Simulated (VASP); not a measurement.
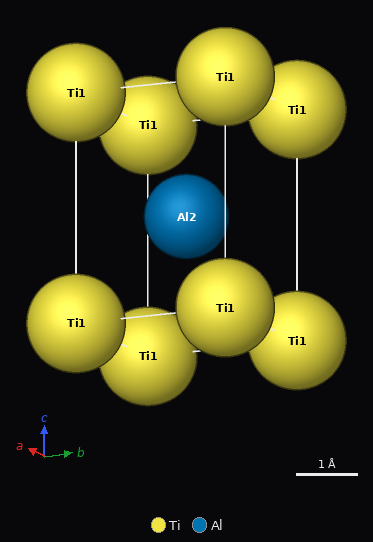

*The input geometry (spheres-only view of the cell of the calculation, seen at an oblique angle; atoms are numbered from 1 in the order of the input). An atom can appear more than once, as a periodic image.*

Run report: TiAl, single-point calculation at one volume of an equation of state

TiAl (2 atoms in the cell), computed with Kohn-Sham DFT of a periodic cell, PBE with D3(BJ), VASP PAW PBE potentials, recommended, no spin polarisation (VASP 6.6.1).

The structure derives from an entry of the Crystallography Open Database.

## INCAR
```
SYSTEM = TiAl
PREC = Accurate
ENCUT = 520
EDIFF = 1E-7
ISMEAR = -1
SIGMA = 0.05
LREAL = .FALSE.
LASPH = .TRUE.
NELM = 60
ALGO = Fast
ISIF = 2
LWAVE = .FALSE.
LCHARG = .FALSE.
GGA = PE
IVDW = 12
```

## KPOINTS
```
Automatic mesh
0
G
  8 8 6
  0 0 0
```

## POSCAR
```
TiAl                                    
1.0
    2.7526819649      0.0000000000      0.0000000000
    0.0000000000      2.7526819649     -0.0000000000
    0.0000000000      0.0000000000      3.9375661898
  Ti              Al            
     1     1
Direct
     0.0000000000000000    0.0000000000000000    0.0000000000000000
     0.5000000000000000    0.5000000000000000    0.5000000000000000
```

Machine: 1 thread of Intel Xeon @ 2.50GHz (Skylake/Cascade Lake), 96 GiB of memory available, shared host.

Launched with:
```bash
cat potpaw_PBE.64/Ti_sv/POTCAR potpaw_PBE.64/Al/POTCAR > POTCAR
mpirun -np 1 vasp_std > vasp.out
```

## OSZICAR
```
N       E                     dE             d eps       ncg     rms          rms(c)
DAV:   1     0.915771255851E+02    0.91577E+02   -0.75162E+03  1323   0.141E+03
DAV:   2    -0.792724372841E+01   -0.99504E+02   -0.96746E+02  1335   0.339E+02
DAV:   3    -0.136187175714E+02   -0.56915E+01   -0.54579E+01  2063   0.786E+01
DAV:   4    -0.138040802691E+02   -0.18536E+00   -0.18310E+00  1646   0.123E+01
DAV:   5    -0.138128049764E+02   -0.87247E-02   -0.87177E-02  1928   0.228E+00    0.105E+01
RMM:   6    -0.122341640398E+02    0.15786E+01   -0.85608E+00  1655   0.303E+01    0.258E+00
RMM:   7    -0.122809811419E+02   -0.46817E-01   -0.11444E+00  1959   0.785E+00    0.193E+00
RMM:   8    -0.122924174774E+02   -0.11436E-01   -0.26823E-01  1830   0.432E+00    0.501E-01
RMM:   9    -0.123017626181E+02   -0.93451E-02   -0.12113E-01  1998   0.235E+00    0.465E-01
RMM:  10    -0.123045627755E+02   -0.28002E-02   -0.40355E-02  1789   0.238E+00    0.189E-01
RMM:  11    -0.123056752713E+02   -0.11125E-02   -0.23802E-02  1876   0.134E+00    0.167E-01
RMM:  12    -0.123064286053E+02   -0.75333E-03   -0.99470E-03  2299   0.724E-01    0.714E-02
RMM:  13    -0.123068662069E+02   -0.43760E-03   -0.54850E-03  2061   0.401E-01    0.484E-02
RMM:  14    -0.123070520470E+02   -0.18584E-03   -0.19740E-03  2183   0.257E-01    0.314E-02
RMM:  15    -0.123072029679E+02   -0.15092E-03   -0.16263E-03  2292   0.174E-01    0.318E-02
RMM:  16    -0.123072723463E+02   -0.69378E-04   -0.79091E-04  2093   0.152E-01    0.735E-03
RMM:  17    -0.123073347122E+02   -0.62366E-04   -0.67247E-04  2234   0.108E-01    0.870E-03
RMM:  18    -0.123073678724E+02   -0.33160E-04   -0.35792E-04  2046   0.791E-02    0.108E-02
RMM:  19    -0.123073949336E+02   -0.27061E-04   -0.29481E-04  1985   0.669E-02    0.877E-03
RMM:  20    -0.123074108980E+02   -0.15964E-04   -0.17599E-04  1914   0.533E-02    0.830E-03
RMM:  21    -0.123074240168E+02   -0.13119E-04   -0.14861E-04  2073   0.608E-02    0.713E-03
RMM:  22    -0.123074323144E+02   -0.82976E-05   -0.89658E-05  1936   0.428E-02    0.119E-02
RMM:  23    -0.123074386884E+02   -0.63740E-05   -0.71572E-05  1627   0.318E-02    0.776E-03
RMM:  24    -0.123074431479E+02   -0.44596E-05   -0.49187E-05  1483   0.255E-02    0.747E-03
RMM:  25    -0.123074467131E+02   -0.35652E-05   -0.39696E-05  1798   0.288E-02    0.839E-04
RMM:  26    -0.123074492048E+02   -0.24916E-05   -0.27926E-05  1410   0.195E-02    0.415E-04
RMM:  27    -0.123074511651E+02   -0.19604E-05   -0.21733E-05  1428   0.168E-02    0.605E-04
RMM:  28    -0.123074526167E+02   -0.14515E-05   -0.16100E-05  1225   0.141E-02    0.426E-04
RMM:  29    -0.123074537342E+02   -0.11175E-05   -0.12386E-05  1345   0.123E-02    0.286E-04
RMM:  30    -0.123074545852E+02   -0.85099E-06   -0.95731E-06  1121   0.107E-02    0.431E-04
RMM:  31    -0.123074552921E+02   -0.70693E-06   -0.79515E-06  1055   0.938E-03    0.479E-04
RMM:  32    -0.123074558126E+02   -0.52052E-06   -0.59737E-06  1120   0.848E-03    0.320E-04
RMM:  33    -0.123074564487E+02   -0.63608E-06   -0.69092E-06  1275   0.785E-03    0.979E-05
RMM:  34    -0.123074567779E+02   -0.32916E-06   -0.37327E-06   953   0.661E-03    0.167E-04
RMM:  35    -0.123074570020E+02   -0.22410E-06   -0.26121E-06  1030   0.617E-03    0.503E-05
RMM:  36    -0.123074571827E+02   -0.18075E-06   -0.21871E-06   896   0.553E-03    0.896E-05
RMM:  37    -0.123074573654E+02   -0.18274E-06   -0.21055E-06   845   0.512E-03    0.135E-04
RMM:  38    -0.123074574881E+02   -0.12262E-06   -0.15088E-06   850   0.485E-03    0.142E-04
RMM:  39    -0.123074576823E+02   -0.19422E-06   -0.21677E-06   851   0.450E-03    0.134E-04
RMM:  40    -0.123074577698E+02   -0.87546E-07   -0.10512E-06   827   0.417E-03    0.147E-04
RMM:  41    -0.123074578185E+02   -0.48710E-07   -0.66634E-07   804   0.390E-03
   1 F= -.13359164E+02 E0= -.13350113E+02  d E =-.181010E-01
```

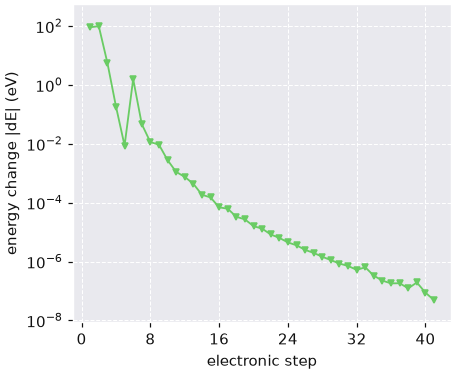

*Convergence of the self-consistent field: energy change |dE| against the electronic step.*

It takes 41 electronic steps. The density is held fixed in the first few steps, and dE rises again when its update begins.

## Parts of OUTCAR
```
SYSTEM = TiAl
   PREC = Accurate
   ENCUT = 520
   EDIFF = 1E-7
   ISMEAR = -1
   LREAL = .FALSE.
   LASPH = .TRUE.
   NELM = 60
   ISIF = 2
   GGA = PE
   IVDW = 12
 IVDW          = 12
 VDW_S6        =  1.00000000  s6, scaling of the dipole-dipole dispersion
 VDW_S8        =  0.78750002  s8, scaling of the dipole-quadrupole dispersion
 VDW_A1        =  0.42890000  a1, scaling of the critical radii
 VDW_A2        =  4.44070005  a2, offset of the critical radii
 VDW_RADIUS    = 50.20216178  two-body interaction cutoff (in Angstroms)
 VDW_CNRADIUS  = 21.16708996  CN, coordination number cutoff (in Angstroms)

 ion  position               nearest neighbor table
   1  0.000  0.000  0.000-   2 2.77   2 2.77   2 2.77   2 2.77   2 2.77   2 2.77   2 2.77   2 2.77

   2  0.500  0.500  0.500-   1 2.77   1 2.77   1 2.77   1 2.77   1 2.77   1 2.77   1 2.77   1 2.77

  LATTYP: Found a simple tetragonal cell.
 ALAT       =     2.7526819649
 C/A-ratio  =     1.4304471930

  Lattice vectors:

 A1 = (   2.7526819649,   0.0000000000,   0.0000000000)
 A2 = (   0.0000000000,   2.7526819649,   0.0000000000)
 A3 = (   0.0000000000,   0.0000000000,   3.9375661898)

Analysis of symmetry for initial positions (statically):
=====================================================================
 Subroutine PRICEL returns:
 Original cell was already a primitive cell.

 Routine SETGRP: Setting up the symmetry group for a
 simple tetragonal supercell.

 Subroutine GETGRP returns: Found 16 space group operations
 (whereof 16 operations were pure point group operations)
 out of a pool of 16 trial point group operations.

The static configuration has the point symmetry D_4h.

Analysis of symmetry for dynamics (positions and initial velocities):
=====================================================================
 Subroutine PRICEL returns:
 Original cell was already a primitive cell.

 Routine SETGRP: Setting up the symmetry group for a
 simple tetragonal supercell.

 Subroutine GETGRP returns: Found 16 space group operations
 (whereof 16 operations were pure point group operations)
 out of a pool of 16 trial point group operations.

The dynamic configuration has the point symmetry D_4h.

 Subroutine INISYM returns: Found 16 space group operations
 (whereof 16 operations are pure point group operations),
 and found     1 'primitive' translations

----------------------------------------------------------------------------------------

                                     Primitive cell

  volume of cell :      29.8360

  direct lattice vectors                    reciprocal lattice vectors
     2.752681965  0.000000000  0.000000000     0.363282069  0.000000000  0.000000000
     0.000000000  2.752681965  0.000000000     0.000000000  0.363282069  0.000000000
     0.000000000  0.000000000  3.937566190     0.000000000  0.000000000  0.253963985

  length of vectors
     2.752681965  2.752681965  3.937566190     0.363282069  0.363282069  0.253963985

  position of ions in fractional coordinates (direct lattice)
     0.000000000  0.000000000  0.000000000
     0.500000000  0.500000000  0.500000000

  ion indices of the primitive-cell ions
   primitive index   ion index
                 1           1
                 2           2

----------------------------------------------------------------------------------------

 KPOINTS: Automatic mesh

Automatic generation of k-mesh.
 Grid dimensions read from file:
 generate k-points for:    8    8    6

 Generating k-lattice:

  Cartesian coordinates                     Fractional coordinates (reciprocal lattice)
     0.045410259  0.000000000  0.000000000     0.125000000  0.000000000  0.000000000
     0.000000000  0.045410259  0.000000000     0.000000000  0.125000000  0.000000000
     0.000000000  0.000000000  0.042327331     0.000000000  0.000000000  0.166666667

  Length of vectors
     0.045410259  0.045410259  0.042327331

  Shift w.r.t. Gamma in fractional coordinates (k-lattice)
     0.000000000  0.000000000  0.000000000

 Subroutine IBZKPT returns following result:
 ===========================================

 Found     60 irreducible k-points:

 Following reciprocal coordinates:
            Coordinates               Weight
  0.000000  0.000000  0.000000      1.000000
  0.125000  0.000000  0.000000      4.000000
  0.250000  0.000000  0.000000      4.000000
  0.375000  0.000000  0.000000      4.000000
  0.500000  0.000000  0.000000      2.000000
  0.125000  0.125000  0.000000      4.000000
  0.250000  0.125000  0.000000      8.000000
  0.375000  0.125000  0.000000      8.000000
  0.500000  0.125000  0.000000      4.000000
  0.250000  0.250000  0.000000      4.000000
  0.375000  0.250000  0.000000      8.000000
  0.500000  0.250000  0.000000      4.000000
  0.375000  0.375000  0.000000      4.000000
  0.500000  0.375000  0.000000      4.000000
  0.500000  0.500000  0.000000      1.000000
  0.000000  0.000000  0.166667      2.000000
  0.125000  0.000000  0.166667      8.000000
  0.250000  0.000000  0.166667      8.000000
  0.375000  0.000000  0.166667      8.000000
  0.500000  0.000000  0.166667      4.000000
  0.125000  0.125000  0.166667      8.000000
  0.250000  0.125000  0.166667     16.000000
  0.375000  0.125000  0.166667     16.000000
  0.500000  0.125000  0.166667      8.000000
 [... further k-points ...]
   k-points           NKPTS =     60   k-points in BZ     NKDIM =     60   number of bands    NBANDS=     11
   number of dos      NEDOS =    301   number of ions     NIONS =      2
   total plane-waves  NPLWV =  12000
   dimension x,y,z NGX =    20 NGY =   20 NGZ =   30
   dimension x,y,z NGXF=    40 NGYF=   40 NGZF=   60
   ions per type =               1   1
   NGX,Y,Z   is equivalent  to a cutoff of  12.08, 12.08, 12.67 a.u.
   NGXF,Y,Z  is equivalent  to a cutoff of  24.16, 24.16, 25.33 a.u.
 SYSTEM =  TiAl
   PREC   = accura    normal or accurate (medium, high low for compatibility)
   ISTART =      0    job   : 0-new  1-cont  2-samecut
   ICHARG =      2    charge: 1-file 2-atom 10-const
   ISPIN  =      1    spin polarized calculation?
   LNONCOLLINEAR =      F non collinear calculations
   LSORBIT =      F    spin-orbit coupling
   LASPH  =      T    aspherical Exc in radial PAW
   ENCUT  =  520.0 eV  38.22 Ry    6.18 a.u.   5.12  5.12  7.32*2*pi/ulx,y,z
   NELM   =     60;   NELMIN=  2; NELMDL= -5     # of ELM steps
   EDIFF  = 0.1E-06   stopping-criterion for ELM
   LREAL  =      F    real-space projection
   EDIFFG = 0.1E-05   stopping-criterion for IOM
   NSW    =      0    number of steps for IOM
   IBRION =     -1    ionic relax: 0-MD 1-quasi-New 2-CG
   NFREE  =      0    steps in history (QN), initial steepest desc. (CG)
   ISIF   =      2    stress and relaxation
   ISYM   =      2    0-nonsym 1-usesym 2-fastsym
   POTIM  = 0.5000    time-step for ionic-motion
   TEBEG  =    0.0;   TEEND  =   0.0 temperature during run
   PSTRESS=    0.0 pullay stress
   NELECT =      15.0000    total number of electrons
   NUPDOWN=      -1.0000    fix difference up-down
   EMIN   =  10.00;   EMAX   =-10.00  energy-range for DOS
   EFERMI =   0.00;   METHOD = LEGACY
   ISMEAR =    -1;   SIGMA  =   0.05  broadening in eV -4-tet -1-fermi 0-gaus
   EFERMI_NEDOS =   21; number of points for ismear=-14 and -15
   IALGO  =     68    algorithm
   IMIX   =      4    mixing-type and parameters
     AMIX     =   0.40;   BMIX     =  1.00
     AMIX_MAG =   1.60;   BMIX_MAG =  1.00
  volume/ion in A,a.u.               =      14.92       100.67
  Fermi-wavevector in a.u.,A,eV,Ry     =   1.301743  2.459938 23.055548  1.694535
  Thomas-Fermi vector in A             =   2.432857
   LORBIT       =      0    0 simple, 1 ext, 2 COOP (PROOUT), +10 PAW based schemes
   GGA     = PE    functional components
   LHFCALC =     F    Hartree Fock is set to
   AEXX    =    0.0000 exact exchange contribution
   IVDW    =    12    specifies the selected vdW correction
   LEPSILON=     F    determine dielectric tensor
   LRPA    =     F    only Hartree local field effects (RPA)
 non-spin polarized calculation
 RMM-DIIS sequential band-by-band and
  energy-cutoff  :      520.00
  volume of cell :       29.84
 maximum number of plane-waves:       830
   NGX = 11   NGY = 11   NGZ = 15

 number of electron      15.0000004 magnetization

 Free energy of the ion-electron system (eV)
  ---------------------------------------------------
  ext. energy  EPLUGINS =         0.00000000
  ---------------------------------------------------
  free energy    TOTEN  =       -12.30745782 eV

  energy without entropy =      -12.28935684  energy(sigma->0) =      -12.29840733

 E-fermi :   9.1774     XC(G=0): -11.4009     alpha+bet :-17.6422

 val. band max:        9.1549714306   @ k =   0.3750   0.1250   0.5000
 cond. band min:       9.2100349648   @ k =   0.5000   0.3750   0.0000
 fundamental gap:      0.0550635342
 Fermi energy:         9.1774144625

 k-point     1 :       0.0000    0.0000    0.0000
  band No.  band energies     occupation
      1     -47.2538      2.00000
      2     -23.6471      2.00000
      3     -23.1635      2.00000
      4     -23.1635      2.00000
      5      -0.1912      2.00000
      6       7.1878      2.00000
      7       8.2285      2.00000
      8       9.0516      1.85046
      9      11.5632      0.00000
     10      11.5632      0.00000
     11      12.8114      0.00000

 k-point     2 :       0.1250    0.0000    0.0000
  band No.  band energies     occupation
      1     -47.2423      2.00000
      2     -23.6360      2.00000
      3     -23.2549      2.00000
      4     -23.1556      2.00000
      5       0.1341      2.00000
      6       7.4432      2.00000
      7       8.3465      2.00000
      8       8.7188      1.99979
      9      11.6202      0.00000
     10      11.9531      0.00000
     11      12.4901      0.00000

 k-point     3 :       0.2500    0.0000    0.0000
  band No.  band energies     occupation
      1     -47.2147      2.00000
      2     -23.6091      2.00000
      3     -23.4716      2.00000
      4     -23.1365      2.00000
      5       1.0807      2.00000
      6       7.9475      2.00000
      7       8.0853      2.00000
      8       8.3080      2.00000
      9      11.7655      0.00000
     10      11.8290      0.00000
     11      13.0008      0.00000

 k-point     4 :       0.3750    0.0000    0.0000
  band No.  band energies     occupation
      1     -47.1868      2.00000
      2     -23.6831      2.00000
      3     -23.5822      2.00000
      4     -23.1174      2.00000
      5       2.5772      2.00000
      6       6.6611      2.00000
      7       7.5676      2.00000
      8       8.6748      1.99991
      9      11.2707      0.00000
     10      11.9074      0.00000
     11      13.2269      0.00000

 k-point     5 :       0.5000    0.0000    0.0000
  band No.  band energies     occupation
      1     -47.1752      2.00000
      2     -23.7692      2.00000
      3     -23.5709      2.00000
      4     -23.1095      2.00000
      5       4.4341      2.00000
      6       4.6082      2.00000
      7       7.3732      2.00000
      8       8.9195      1.98857
      9      11.0604      0.00000
     10      11.9697      0.00000
     11      14.8281      0.00000

 [... the levels of 18 k-points are left out ...]

 k-point    24 :       0.5000    0.1250    0.1667
  band No.  band energies     occupation
      1     -47.1641      2.00000
      2     -23.7551      2.00000
      3     -23.5655      2.00000
      4     -23.1949      2.00000
      5       4.6513      2.00000
      6       5.0257      2.00000
      7       7.6109      2.00000
      8       9.2336      0.49064
      9      10.6770      0.00000
     10      11.0084      0.00000
     11      13.3354      0.00000

 [... further k-points ...]

------------------------ aborting loop because EDIFF is reached ----------------------------------------

 Edisp (eV)   -1.05171

 E8    (eV) :    -0.4880

  FORCE on cell =-STRESS in cart. coord.  units (eV):
  Direction    XX          YY          ZZ          XY          YZ          ZX
  --------------------------------------------------------------------------------------
  -------------------------------------------------------------------------------------
  Total       1.01668     1.01668     0.98238     0.00000    -0.00000     0.00000
  in kB      54.59507    54.59507    52.75336     0.00000    -0.00000     0.00000
  external pressure =       53.98 kB  Pullay stress =        0.00 kB

 VOLUME and BASIS-vectors are now :
 -----------------------------------------------------------------------------
  energy-cutoff  :      520.00
  volume of cell :       29.84
      direct lattice vectors                 reciprocal lattice vectors
     2.752681965  0.000000000  0.000000000     0.363282069  0.000000000  0.000000000
     0.000000000  2.752681965  0.000000000     0.000000000  0.363282069  0.000000000
     0.000000000  0.000000000  3.937566190     0.000000000  0.000000000  0.253963985

 POSITION                                       TOTAL-FORCE (eV/Angst)
 -----------------------------------------------------------------------------------
      0.00000      0.00000      0.00000         0.000000      0.000000      0.000000
      1.37634      1.37634      1.96878         0.000000      0.000000      0.000000
 -----------------------------------------------------------------------------------
    total drift:                                0.000000      0.000000     -0.000000

  FREE ENERGIE OF THE ION-ELECTRON SYSTEM (eV)
  ---------------------------------------------------
  free  energy   TOTEN  =       -13.3591635214 eV

  energy  without entropy=      -13.3410625448  energy(sigma->0) =      -13.35011303
```

## CONTCAR
```
TiAl
   1.00000000000000
     2.7526819648999998    0.0000000000000000    0.0000000000000000
     0.0000000000000000    2.7526819648999998    0.0000000000000000
     0.0000000000000000    0.0000000000000000    3.9375661898000001
  Ti              Al
     1     1
Direct
     0.0000000000000000    0.0000000000000000    0.0000000000000000
     0.5000000000000000    0.5000000000000000    0.5000000000000000

  0.00000000E+00  0.00000000E+00  0.00000000E+00
  0.00000000E+00  0.00000000E+00  0.00000000E+00
```

## Key numbers

```csv
quantity,value
outcome,converged
space group (tolerance 0.01 Å),P4/mmm (123)
electrons treated,15
free energy,−13.3592 eV
dispersion energy,−1.0517 eV
gap on the k-point mesh,none (metallic)
pressure,5.40 GPa
largest force (length of the vector),under 0.001 eV/Å
wall time,46 s
peak memory,0.16 GiB
```

## Remarks

The cell is under a pressure of 5.4 GPa at this level, so it is not at its equilibrium volume.
